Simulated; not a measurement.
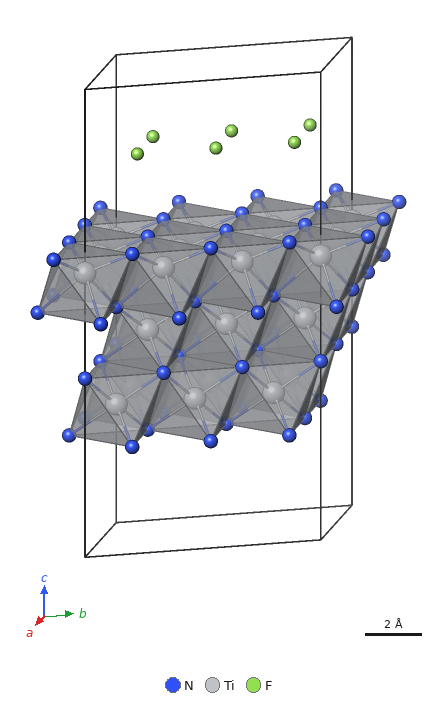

Fig. 1: The structure as given in the input (polyhedral view of the 2 × 3 repeat of the cell, with the vacuum cut short, seen slightly off an axis; polyhedra are completed across the faces of the cell). An atom can appear more than once, as a periodic image.

Single-point calculation of Ti$_{3}$N$_{4}$F (part 1 of 2)

- system: Ti$_{3}$N$_{4}$F (slab, 8 atoms in the cell)
- method: DFT PBE, scalar-relativistic, plane waves, PAW, PAW set soft_1, spin-polarised

The structure derives from an entry of the Crystallography Open Database. Figures and captions count atoms from 1; the log counts them from 0 in places.

### The input
```yaml
crystal:
  lattice:
    - [3.0028555067, 0.0, 0.0]
    - [-1.5014277534, 2.6005491527, 0.0]
    - [0.0, 0.0, 24.1233847574]
  atoms:
    - { symbol: "N", position: [0.3333333333, 0.6666666667, 0.1658142106] }
    - { symbol: Ti, position: [0.6666666667, 0.3333333333, 0.2166325613] }
    - { symbol: "N", position: [0.0, 0.0, 0.267450912] }
    - { symbol: Ti, position: [0.3333333333, 0.6666666667, 0.3190139883] }
    - { symbol: "N", position: [0.6666666667, 0.3333333333, 0.3654787997] }
    - { symbol: Ti, position: [0.0, 0.0, 0.4290633806] }
    - { symbol: "N", position: [0.3333333333, 0.6666666667, 0.4611038156] }
    - { symbol: F, position: [0.4444444444, 0.5555555556, 0.5916825065], spin: 1.0 }
basis:
  ecutwfc: 420
kpoints:
  mp_grid: { grid: [9, 9, 1] }
hamiltonian:
  xc: pbe
  pseudopotentials: { kind: paw, paw: { folder: soft_1 } }
scf:
  occupations: { method: gaussian, width: 0.1 }
output:
  forces: true
  eigenvalues: true
  populations: true
  write_density: true
  write_potential: true
  elf: true
  volumetric_format: npy
magnetization:
  spin_polarized: true
efield:
  axis: 3
  dipole_correction: true
  ramp_width: 0.04
```

Launch command:
```bash
dft run input.yaml --threads 2 --pin off --max-ram 6144MiB --backend cpu --events-out ev --progress --plain --runs-dir out
```

### What the program printed
```
Engine: dft, x86_64-unknown-linux-gnu
Pseudopotentials: kind: paw
Pseudopotential: N, paw, valence charge 5, recommended cutoff 420 eV (normal), [file]
Pseudopotential: Ti, paw, valence charge 12, recommended cutoff 420 eV (normal), [file]
Pseudopotential: F, paw, valence charge 7, recommended cutoff 420 eV (normal), [file]
Functional definition: PBE
  parameter kappa = 0.804
  parameter beta = 0.06672455060314922
  exchange = pbe_x(kappa = kappa, mu = beta*pi^2/3)
  correlation = pbe_c(beta = beta)
Crystal: 8 atoms, lattice volume = 188.381 Å³
Basis set: ecut = 420 eV, 3549 PW (Γ), exchange–correlation on 48×48×324 points (8 copies of the dense FFT grid, shifted against one another)
Bands: 40, of which v1, the nominal top of the filled ones, is band 32 counted from 1 (31 counted from 0)
Symmetry: 2 space group operations
k-points: 25 of 81 (time reversal used)
Non-local potential: N, projectors of the file, l = 0: 2, l = 1: 2, l = 2: 1
Non-local potential: Ti, projectors of the file, l = 0: 3, l = 1: 2, l = 2: 3, l = 3: 1
Non-local potential: F, projectors of the file, l = 0: 2, l = 1: 2, l = 2: 1
PAW form: soft (Blöchl's): semilocal exchange-correlation on the pseudo side does not see the compensation charge
PAW one-centre angular grid: N, 110 points (default); XC on 64 Gauss nodes
PAW one-centre angular grid: Ti, 590 points (default); XC on 64 Gauss nodes
PAW one-centre angular grid: F, 110 points (default); XC on 64 Gauss nodes
Starting moments: Σ|m| = 1 μB on 1 of 8 sites
Initial wavefunctions: pseudopotential atomic-orbital guess
Functional: x = pbe(κ = 0.804, μ = 0.2195149727645171), c = pbe(β = 0.06672455060314922)
SCF iter   1: F=—  HF=-9856.896725 eV  |F-HF|=—  |Δ(HF+E_count)|=         —  Δρ=7.24e-2 (↑7.15e-2 ↓7.24e-2)  dr2=5.70e1  dr2_m=7.31e-2  M=1.000 μB ∫|m|=1.010 μB  β_m=1.00  ethr=3.10e-3  p=-0.000 e·Å  D=-3.04e-6 V/Å  ΔV_dip=0.00 eV  dr2_dipole=1.01e0  V_vac-E_F(+/−)=10.23/10.23 eV  ⟨swp⟩=8.0  Hψ=9576  notcnv=0
Mixer restart at iter 1: flushing history
efield: sawtooth ramp at fractional position 0.8587 (placed from the atoms, in the widest stretch of the axis that holds none; the zero of the levels goes with the place), width 0.0400; the density the first Hamiltonian is built on has a dipole p = -0.000 e·Å; the dipole correction subtracts the counter field D = -3.04e-6 V/Å, which shifts the + side's vacuum level by +0.00 eV against the − side's; the planar-averaged density in the ramp window peaks in size at 3.4e-6 e/Å³
preconditioner: auto → LDOS  [metal: Δε(μ)=0.018 eV  Ē_g=10.103 eV  σ=0.100 eV  W_gap=0.10  n_scr=16 (ndim 8)  ℏωp=16.9 eV  f_vac=0.498  D(μ)=4.78/eV (n_scr^D=16)]
spin=Collinear: LDOS preconditioning applied to the charge; magnetization (m = ρ↑ − ρ↓) channel mixes plain (no charge-response kernel on spin).
SCF iter   2: F=—  HF=-9889.642042 eV  |F-HF|=—  |Δ(HF+E_count)|=    3.27e1  Δρ=1.39e-1 (↑1.38e-1 ↓1.39e-1)  dr2=1.04e3  dr2_m=3.28e-2  M=1.018 μB ∫|m|=1.044 μB  β_m=0.10  ethr=3.10e-3  p=0.342 e·Å  D=3.28e-1 V/Å  ΔV_dip=-7.91 eV  dr2_dipole=1.84e2  V_vac-E_F(+/−)=10.42/18.34 eV  ⟨swp⟩=5.5  Hψ=6186  notcnv=0  defer=138  recentre
density mixer auto → msr1: a metal under ldos (density of states about μ 1.51 of a free-electron gas's, 16 screened modes)
SCF iter   3: F=—  HF=-9852.365571 eV  |F-HF|=—  |Δ(HF+E_count)|=    3.73e1  Δρ=4.96e-2 (↑4.81e-2 ↓4.96e-2)  dr2=3.69e1  dr2_m=8.58e-2  M=1.084 μB ∫|m|=1.092 μB  β_m=0.09  ethr=3.10e-3  p=-0.109 e·Å  D=-1.05e-1 V/Å  ΔV_dip=2.54 eV  dr2_dipole=4.40e0  V_vac-E_F(+/−)=10.56/8.03 eV  ⟨swp⟩=4.6  Hψ=5592  notcnv=0  defer=156
SCF iter   4: F=—  HF=-9849.297037 eV  |F-HF|=—  |Δ(HF+E_count)|=    3.07e0  Δρ=2.92e-2 (↑2.66e-2 ↓2.92e-2)  dr2=2.11e1  dr2_m=8.23e-2  M=1.176 μB ∫|m|=1.186 μB  β_m=0.25  ethr=3.10e-3  p=-0.109 e·Å  D=-1.04e-1 V/Å  ΔV_dip=2.52 eV  dr2_dipole=6.51e0  V_vac-E_F(+/−)=10.85/8.33 eV  ⟨swp⟩=3.2  Hψ=3660  notcnv=0  defer=154
SCF iter   5: F=—  HF=-9853.711070 eV  |F-HF|=—  |Δ(HF+E_count)|=    4.41e0  Δρ=7.76e-2 (↑7.63e-2 ↓7.76e-2)  dr2=5.37e2  dr2_m=1.22e-1  M=1.202 μB ∫|m|=1.267 μB  β_m=0.30  ethr=3.10e-3  p=-0.201 e·Å  D=-1.93e-1 V/Å  ΔV_dip=4.65 eV  dr2_dipole=2.16e2  V_vac-E_F(+/−)=11.38/6.72 eV  ⟨swp⟩=4.3  Hψ=4545  notcnv=0  defer=104  recentre
SCF iter   6: F=—  HF=-9847.899125 eV  |F-HF|=—  |Δ(HF+E_count)|=    5.81e0  Δρ=2.42e-2 (↑2.26e-2 ↓2.42e-2)  dr2=9.46e0  dr2_m=3.40e-2  M=1.001 μB ∫|m|=1.031 μB  β_m=0.26  ethr=3.10e-3  p=-0.052 e·Å  D=-4.97e-2 V/Å  ΔV_dip=1.20 eV  dr2_dipole=1.46e-1  V_vac-E_F(+/−)=10.51/9.31 eV  ⟨swp⟩=5.4  Hψ=4815  notcnv=0  defer=88
SCF iter   7: F=—  HF=-9848.071544 eV  |F-HF|=—  |Δ(HF+E_count)|=   1.72e-1  Δρ=2.35e-2 (↑2.21e-2 ↓2.35e-2)  dr2=1.39e1  dr2_m=2.80e-2  M=1.057 μB ∫|m|=1.079 μB  β_m=0.32  ethr=3.10e-3  p=-0.152 e·Å  D=-1.46e-1 V/Å  ΔV_dip=3.53 eV  dr2_dipole=5.29e0  V_vac-E_F(+/−)=10.66/7.14 eV  ⟨swp⟩=3.7  Hψ=4251  notcnv=0  defer=90
SCF iter   8: F=—  HF=-9847.877783 eV  |F-HF|=—  |Δ(HF+E_count)|=   1.94e-1  Δρ=2.94e-2 (↑2.83e-2 ↓2.94e-2)  dr2=4.39e1  dr2_m=3.81e-2  M=0.865 μB ∫|m|=0.903 μB  β_m=0.34  ethr=3.10e-3  p=-0.061 e·Å  D=-5.83e-2 V/Å  ΔV_dip=1.41 eV  dr2_dipole=1.05e1  V_vac-E_F(+/−)=10.05/8.64 eV  ⟨swp⟩=2.7  Hψ=3239  notcnv=0  defer=120  recentre
SCF iter   9: F=—  HF=-9847.653514 eV  |F-HF|=—  |Δ(HF+E_count)|=   2.24e-1  Δρ=1.83e-2 (↑1.71e-2 ↓1.83e-2)  dr2=8.45e0  dr2_m=2.03e-2  M=1.015 μB ∫|m|=1.050 μB  β_m=0.33  ethr=3.10e-3  p=-0.135 e·Å  D=-1.30e-1 V/Å  ΔV_dip=3.13 eV  dr2_dipole=3.16e0  V_vac-E_F(+/−)=10.61/7.49 eV  ⟨swp⟩=2.4  Hψ=3020  notcnv=0  defer=90
SCF iter  10: F=—  HF=-9847.557091 eV  |F-HF|=—  |Δ(HF+E_count)|=   9.64e-2  Δρ=9.83e-3 (↑9.02e-3 ↓9.83e-3)  dr2=7.44e0  dr2_m=6.31e-3  M=1.034 μB ∫|m|=1.060 μB  β_m=0.40  ethr=3.10e-3  p=-0.145 e·Å  D=-1.39e-1 V/Å  ΔV_dip=3.36 eV  dr2_dipole=3.51e0  V_vac-E_F(+/−)=10.66/7.30 eV  ⟨swp⟩=3.0  Hψ=3098  notcnv=0  defer=81
SCF iter  11: F=—  HF=-9847.623211 eV  |F-HF|=—  |Δ(HF+E_count)|=   6.61e-2  Δρ=9.53e-3 (↑8.89e-3 ↓9.53e-3)  dr2=8.76e0  dr2_m=2.34e-3  M=1.060 μB ∫|m|=1.082 μB  β_m=0.31  ethr=3.10e-3  p=-0.147 e·Å  D=-1.41e-1 V/Å  ΔV_dip=3.41 eV  dr2_dipole=3.95e0  V_vac-E_F(+/−)=10.65/7.24 eV  ⟨swp⟩=2.0  Hψ=2464  notcnv=0  defer=87
SCF iter  12: F=—  HF=-9847.384637 eV  |F-HF|=—  |Δ(HF+E_count)|=   2.39e-1  Δρ=6.53e-3 (↑6.53e-3 ↓6.46e-3)  dr2=4.10e0  dr2_m=5.62e-4  M=1.000 μB ∫|m|=1.039 μB  β_m=0.09  ethr=3.10e-3  p=-0.127 e·Å  D=-1.22e-1 V/Å  ΔV_dip=2.93 eV  dr2_dipole=1.80e0  V_vac-E_F(+/−)=10.60/7.67 eV  ⟨swp⟩=2.0  Hψ=2505  notcnv=0  defer=88
SCF iter  13: F=—  HF=-9847.617321 eV  |F-HF|=—  |Δ(HF+E_count)|=   2.33e-1  Δρ=9.85e-3 (↑9.67e-3 ↓9.85e-3)  dr2=6.75e0  dr2_m=2.18e-3  M=1.005 μB ∫|m|=1.037 μB  β_m=0.20  ethr=3.10e-3  p=-0.145 e·Å  D=-1.39e-1 V/Å  ΔV_dip=3.36 eV  dr2_dipole=2.55e0  V_vac-E_F(+/−)=10.64/7.28 eV  ⟨swp⟩=2.0  Hψ=2760  notcnv=0  defer=90
SCF iter  14: F=—  HF=-9847.379168 eV  |F-HF|=—  |Δ(HF+E_count)|=   2.38e-1  Δρ=7.55e-3 (↑7.35e-3 ↓7.55e-3)  dr2=4.06e0  dr2_m=2.32e-3  M=0.985 μB ∫|m|=1.024 μB  β_m=0.18  ethr=3.10e-3  p=-0.130 e·Å  D=-1.25e-1 V/Å  ΔV_dip=3.02 eV  dr2_dipole=1.64e0  V_vac-E_F(+/−)=10.62/7.60 eV  ⟨swp⟩=2.0  Hψ=2454  notcnv=0  defer=100
SCF iter  15: F=—  HF=-9847.173168 eV  |F-HF|=—  |Δ(HF+E_count)|=   2.06e-1  Δρ=3.90e-3 (↑1.58e-3 ↓3.90e-3)  dr2=1.05e-1  dr2_m=7.53e-3  M=0.886 μB ∫|m|=0.923 μB  β_m=0.20  ethr=3.10e-3  p=-0.097 e·Å  D=-9.36e-2 V/Å  ΔV_dip=2.26 eV  dr2_dipole=2.35e-3  V_vac-E_F(+/−)=10.24/7.98 eV  ⟨swp⟩=2.1  Hψ=2641  notcnv=0  defer=110
SCF iter  16: F=—  HF=-9847.179643 eV  |F-HF|=—  |Δ(HF+E_count)|=   6.48e-3  Δρ=4.29e-3 (↑2.29e-3 ↓4.29e-3)  dr2=2.43e-1  dr2_m=7.71e-3  M=0.876 μB ∫|m|=0.916 μB  β_m=0.20  ethr=1.66e-4  p=-0.093 e·Å  D=-8.89e-2 V/Å  ΔV_dip=2.14 eV  dr2_dipole=1.22e-1  V_vac-E_F(+/−)=10.21/8.06 eV  ⟨swp⟩=2.2  Hψ=3096  notcnv=0  defer=98
SCF iter  17: F=—  HF=-9847.204250 eV  |F-HF|=—  |Δ(HF+E_count)|=   2.46e-2  Δρ=3.18e-3 (↑3.18e-3 ↓3.11e-3)  dr2=6.64e-1  dr2_m=2.24e-4  M=0.930 μB ∫|m|=0.965 μB  β_m=0.25  ethr=1.66e-4  p=-0.111 e·Å  D=-1.06e-1 V/Å  ΔV_dip=2.57 eV  dr2_dipole=1.98e-1  V_vac-E_F(+/−)=10.44/7.87 eV  ⟨swp⟩=2.5  Hψ=3067  notcnv=0  defer=100  recentre
SCF iter  18: F=—  HF=-9847.175264 eV  |F-HF|=—  |Δ(HF+E_count)|=   2.90e-2  Δρ=1.89e-3 (↑1.15e-3 ↓1.89e-3)  dr2=7.44e-2  dr2_m=1.30e-3  M=0.895 μB ∫|m|=0.931 μB  β_m=0.27  ethr=1.66e-4  p=-0.099 e·Å  D=-9.47e-2 V/Å  ΔV_dip=2.28 eV  dr2_dipole=4.48e-2  V_vac-E_F(+/−)=10.31/8.03 eV  ⟨swp⟩=2.2  Hψ=2807  notcnv=0  defer=88
SCF iter  19: F=—  HF=-9847.173577 eV  |F-HF|=—  |Δ(HF+E_count)|=   1.69e-3  Δρ=3.33e-4 (↑3.25e-4 ↓3.33e-4)  dr2=5.50e-3  dr2_m=2.05e-5  M=0.913 μB ∫|m|=0.946 μB  β_m=0.35  ethr=1.18e-4  p=-0.105 e·Å  D=-1.01e-1 V/Å  ΔV_dip=2.43 eV  dr2_dipole=8.82e-5  V_vac-E_F(+/−)=10.41/7.98 eV  ⟨swp⟩=1.2  Hψ=2090  notcnv=0  defer=88
SCF iter  20: F=—  HF=-9847.173452 eV  |F-HF|=—  |Δ(HF+E_count)|=   1.25e-4  Δρ=3.85e-4 (↑3.02e-4 ↓3.85e-4)  dr2=3.73e-3  dr2_m=7.64e-5  M=0.918 μB ∫|m|=0.949 μB  β_m=0.35  ethr=8.72e-6  p=-0.106 e·Å  D=-1.02e-1 V/Å  ΔV_dip=2.45 eV  dr2_dipole=1.81e-3  V_vac-E_F(+/−)=10.45/8.00 eV  ⟨swp⟩=2.0  Hψ=2537  notcnv=0  defer=86
SCF iter  21: F=—  HF=-9847.173440 eV  |F-HF|=—  |Δ(HF+E_count)|=   1.19e-5  Δρ=2.10e-4 (↑2.10e-4 ↓2.00e-4)  dr2=9.23e-4  dr2_m=6.51e-6  M=0.918 μB ∫|m|=0.948 μB  β_m=0.32  ethr=5.92e-6  p=-0.105 e·Å  D=-1.01e-1 V/Å  ΔV_dip=2.44 eV  dr2_dipole=4.23e-4  V_vac-E_F(+/−)=10.45/8.00 eV  ⟨swp⟩=2.0  Hψ=2312  notcnv=0  defer=86
SCF iter  22: F=—  HF=-9847.173411 eV  |F-HF|=—  |Δ(HF+E_count)|=         —  Δρ=8.73e-5 (↑8.72e-5 ↓8.73e-5)  dr2=5.71e-5  dr2_m=5.28e-6  M=0.920 μB ∫|m|=0.950 μB  β_m=0.32  ethr=1.47e-6  p=-0.106 e·Å  D=-1.02e-1 V/Å  ΔV_dip=2.46 eV  dr2_dipole=5.28e-6  V_vac-E_F(+/−)=10.46/8.00 eV  ⟨swp⟩=1.7  Hψ=2395  notcnv=0  defer=86
Mixer restart at iter 22: flushing history
SCF iter  23: F=—  HF=-9847.173412 eV  |F-HF|=—  |Δ(HF+E_count)|=   1.88e-6  Δρ=8.56e-5 (↑5.55e-5 ↓8.56e-5)  dr2=2.90e-5  dr2_m=4.08e-6  M=0.920 μB ∫|m|=0.950 μB  β_m=0.49  ethr=9.06e-8  p=-0.106 e·Å  D=-1.02e-1 V/Å  ΔV_dip=2.46 eV  dr2_dipole=2.02e-7  V_vac-E_F(+/−)=10.46/8.00 eV  ⟨swp⟩=2.0  Hψ=2824  notcnv=0  defer=86
SCF iter  24: F=—  HF=-9847.173414 eV  |F-HF|=—  |Δ(HF+E_count)|=   1.58e-6  Δρ=6.30e-5 (↑4.16e-5 ↓6.30e-5)  dr2=5.99e-6  dr2_m=2.87e-6  M=0.921 μB ∫|m|=0.950 μB  β_m=0.61  ethr=4.60e-8  p=-0.106 e·Å  D=-1.02e-1 V/Å  ΔV_dip=2.46 eV  dr2_dipole=8.83e-9  V_vac-E_F(+/−)=10.46/8.00 eV  ⟨swp⟩=2.1  Hψ=2685  notcnv=0  defer=86
SCF iter  25: F=—  HF=-9847.173420 eV  |F-HF|=—  |Δ(HF+E_count)|=   5.57e-6  Δρ=5.06e-5 (↑1.67e-5 ↓5.06e-5)  dr2=4.44e-6  dr2_m=1.24e-6  M=0.921 μB ∫|m|=0.949 μB  β_m=0.69  ethr=9.51e-9  p=-0.106 e·Å  D=-1.02e-1 V/Å  ΔV_dip=2.46 eV  dr2_dipole=1.63e-10  V_vac-E_F(+/−)=10.46/8.01 eV  ⟨swp⟩=2.8  Hψ=3246  notcnv=0  defer=86
SCF iter  26: F=—  HF=-9847.173421 eV  |F-HF|=—  |Δ(HF+E_count)|=   1.50e-6  Δρ=2.97e-5 (↑2.01e-5 ↓2.97e-5)  dr2=3.49e-6  dr2_m=3.91e-7  M=0.921 μB ∫|m|=0.949 μB  β_m=0.64  ethr=7.05e-9  p=-0.106 e·Å  D=-1.02e-1 V/Å  ΔV_dip=2.46 eV  dr2_dipole=1.18e-7  V_vac-E_F(+/−)=10.46/8.01 eV  ⟨swp⟩=2.8  Hψ=3139  notcnv=0  defer=86
SCF iter  27: F=—  HF=-9847.173422 eV  |F-HF|=—  |Δ(HF+E_count)|=   4.35e-7  Δρ=1.75e-5 (↑9.97e-6 ↓1.75e-5)  dr2=9.32e-7  dr2_m=1.47e-7  M=0.921 μB ∫|m|=0.949 μB  β_m=0.70  ethr=5.54e-9  p=-0.106 e·Å  D=-1.02e-1 V/Å  ΔV_dip=2.46 eV  dr2_dipole=4.62e-8  V_vac-E_F(+/−)=10.46/8.01 eV  ⟨swp⟩=2.1  Hψ=2767  notcnv=0  defer=86
SCF iter  28: F=—  HF=-9847.173422 eV  |F-HF|=—  |Δ(HF+E_count)|=   1.71e-7  Δρ=7.16e-6 (↑4.76e-6 ↓7.16e-6)  dr2=1.84e-7  dr2_m=3.18e-8  M=0.921 μB ∫|m|=0.949 μB  β_m=0.73  ethr=1.48e-9  p=-0.106 e·Å  D=-1.02e-1 V/Å  ΔV_dip=2.46 eV  dr2_dipole=5.33e-8  V_vac-E_F(+/−)=10.46/8.01 eV  ⟨swp⟩=2.5  Hψ=2979  notcnv=0  defer=86
SCF iter  29: F=—  HF=-9847.173422 eV  |F-HF|=—  |Δ(HF+E_count)|=   6.08e-8  Δρ=3.00e-6 (↑1.99e-6 ↓3.00e-6)  dr2=1.19e-8  dr2_m=7.87e-9  M=0.921 μB ∫|m|=0.948 μB  β_m=0.87  ethr=1.59e-10  p=-0.106 e·Å  D=-1.02e-1 V/Å  ΔV_dip=2.46 eV  dr2_dipole=1.93e-9  V_vac-E_F(+/−)=10.46/8.01 eV  ⟨swp⟩=18.4  Hψ=17447  notcnv=0
SCF iter  30: F=-9847.173422 eV  HF=-9847.173422 eV  |F-HF|=7.08e-10  |Δ(HF+E_count)|=   1.31e-9  Δρ=1.70e-6 (↑1.47e-6 ↓1.70e-6)  dr2=9.12e-9  dr2_m=2.94e-9  M=0.921 μB ∫|m|=0.948 μB  ethr=1.89e-11  p=-0.106 e·Å  D=-1.02e-1 V/Å  ΔV_dip=2.46 eV  dr2_dipole=1.50e-9  V_vac-E_F(+/−)=10.46/8.01 eV  ⟨swp⟩=9.4  Hψ=12594  notcnv=0
SCF 1 converged in 30 iterations: F = -9847.173422 eV  dr2 = 9.12e-9
  greatest PAW one-centre occupation: 0.999 electrons in one spin orbital (limit 2), on the Ti atom at site 3 (counted from 0), in its partial waves of l = 0
```

Timing: the PBE single point behind this (8 atoms in its input) took 57 s (wall time) on 2 threads of AMD EPYC 7R43 (Zen 3), with a peak memory of 0.66 GiB. The host was shared, so the time is rough. The program was a development build.
